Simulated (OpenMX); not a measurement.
## A series of single points on Nb$_{3}$Sn

System: Nb$_{3}$Sn (Pm-3n, 8 atoms in the cell).
Method: Kohn-Sham DFT of a periodic cell, PBE, OpenMX 2013 PBE set, no spin polarisation (OpenMX 3.8.5).

The 7 runs differ only in the geometry, by an even scaling of the cell at fixed fractional positions. The structure derives from an entry of the Crystallography Open Database.

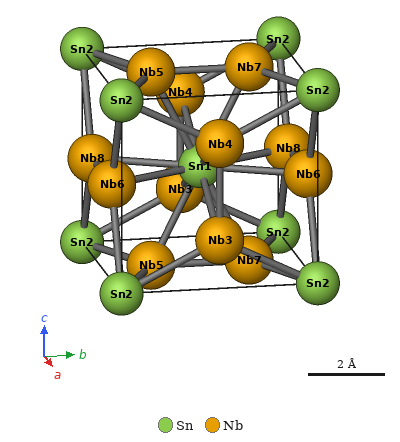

Figure 1. The structure of run 4 (ball-and-stick view of the cell of the calculation, seen slightly off an axis; atoms are numbered from 1 in the order of the input). An atom can appear more than once, as a periodic image.

### Input of run 4
```
System.CurrrentDirectory             ./
System.Name                          Nb3Sn
DATA.PATH                            ./DFT_DATA13
level.of.stdout                      1
level.of.fileout                     1
Species.Number                       2
<Definition.of.Atomic.Species
  Sn  Sn7.0-s3p2d1           Sn_PBE13
  Nb  Nb7.0-s3p2d1           Nb_PBE13
Definition.of.Atomic.Species>

Atoms.Number                         8
Atoms.SpeciesAndCoordinates.Unit     FRAC
<Atoms.SpeciesAndCoordinates
    1  Sn    0.5000000000    0.5000000000    0.5000000000   7.000  7.000
    2  Sn    0.0000000000    0.0000000000    0.0000000000   7.000  7.000
    3  Nb    0.0000000000    0.5000000000    0.2500000000   6.500  6.500
    4  Nb    0.0000000000    0.5000000000    0.7500000000   6.500  6.500
    5  Nb    0.5000000000    0.2500000000    0.0000000000   6.500  6.500
    6  Nb    0.7500000000    0.0000000000    0.5000000000   6.500  6.500
    7  Nb    0.5000000000    0.7500000000    0.0000000000   6.500  6.500
    8  Nb    0.2500000000    0.0000000000    0.5000000000   6.500  6.500
Atoms.SpeciesAndCoordinates>

Atoms.UnitVectors.Unit               Ang
<Atoms.UnitVectors
     5.2821000000    0.0000000000    0.0000000000
     0.0000000000    5.2821000000    0.0000000000
     0.0000000000    0.0000000000    5.2821000000
Atoms.UnitVectors>

scf.XcType                           GGA-PBE
scf.SpinPolarization                 off
scf.ElectronicTemperature            580.226
scf.energycutoff                     500.0
scf.maxIter                          100
scf.EigenvalueSolver                 band
scf.Kgrid                            5 5 5
scf.Mixing.Type                      rmm-diisk
scf.Init.Mixing.Weight               0.05
scf.Min.Mixing.Weight                0.001
scf.Max.Mixing.Weight                0.3
scf.Mixing.History                   25
scf.Mixing.StartPulay                8
scf.criterion                        1.0e-8
scf.stress.tensor                    on
MD.Type                              nomd
Band.dispersion                      on
Band.Nkpath                          6
<Band.kpath
   16   0.000000  0.000000  0.000000    0.000000  0.500000  0.000000  G X
   16   0.000000  0.500000  0.000000    0.500000  0.500000  0.000000  X M
   22   0.500000  0.500000  0.000000    0.000000  0.000000  0.000000  M G
   27   0.000000  0.000000  0.000000    0.500000  0.500000  0.500000  G R
   22   0.500000  0.500000  0.500000    0.000000  0.500000  0.000000  R X
   16   0.500000  0.500000  0.000000    0.500000  0.500000  0.500000  M R
Band.kpath>
```

Command:
```bash
openmx Nb3Sn.dat -nt 1 > Nb3Sn.std
```

Run 6 has the same physical settings and fractional positions; its lattice vectors (Å) are:
```
   5.351609    0.000000    0.000000
   0.000000    5.351609    0.000000
   0.000000    0.000000    5.351609
```

### Results, with one run withheld

| run | volume per atom (Å³) | free energy per atom, from the lowest run given (meV) |
| --- | --- | --- |
| 1 | 17.316 | 108.03 |
| 2 | 17.685 | 65.48 |
| 3 | 18.053 | 34.01 |
| 4 | 18.422 | 12.60 |
| 5 | 18.790 | 0.28 |
| 6 | 19.159 | ? |
| 7 | 19.527 | 0.00 |

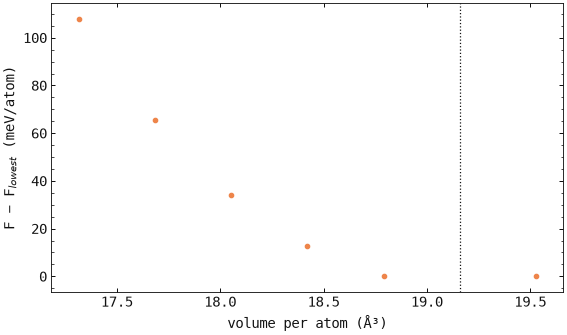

Figure 2. Free energy per atom of the runs given; the dotted line marks run 6.

What should run 6 give?

A cubic polynomial in V^(−2/3) (the Birch–Murnaghan form), fitted to the 6 runs given, misses them by at most 0.03 meV per atom. With x = V^(−2/3) − 0.14413 Å⁻², it reads F = 19.947 + 10539 x + 1.1719e+06 x² − 9.944e+05 x³ (meV per atom). At run 6 it gives −3.66 meV per atom, and the run itself gives −3.62. The fit has its minimum at 19.160 Å³ per atom, where V d²F/dV² gives 172 GPa: the bulk modulus at this level, since symmetry fixes the shape and the positions.

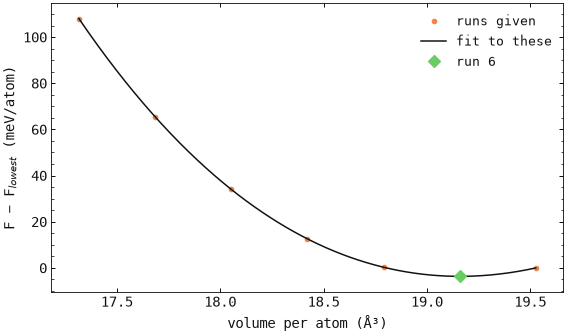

Figure 3. The fit and the withheld run.

### Some lines of the output (run 6)
```
[...]
  Cell_Volume =   1034.307570517882 (Bohr^3)
        Total energy (Hartree) at MD = 1
   kloop=0
   kloop=1
   kloop=62
```

Notes: Points of doubt noted for this run: few d functions beyond semicore. With a small basis of atomic orbitals these values can differ much from converged plane-wave results.

Wall time of the runs with 8 atoms in the input: PBE single point (6 runs), 3.3 to 4.5 min each; PBE band structure, 4.2 min. They ran on one thread of AMD EPYC 9R45 (Zen 5). This isn't a like-for-like benchmark. The hosts were shared with other jobs, which can slow a run.
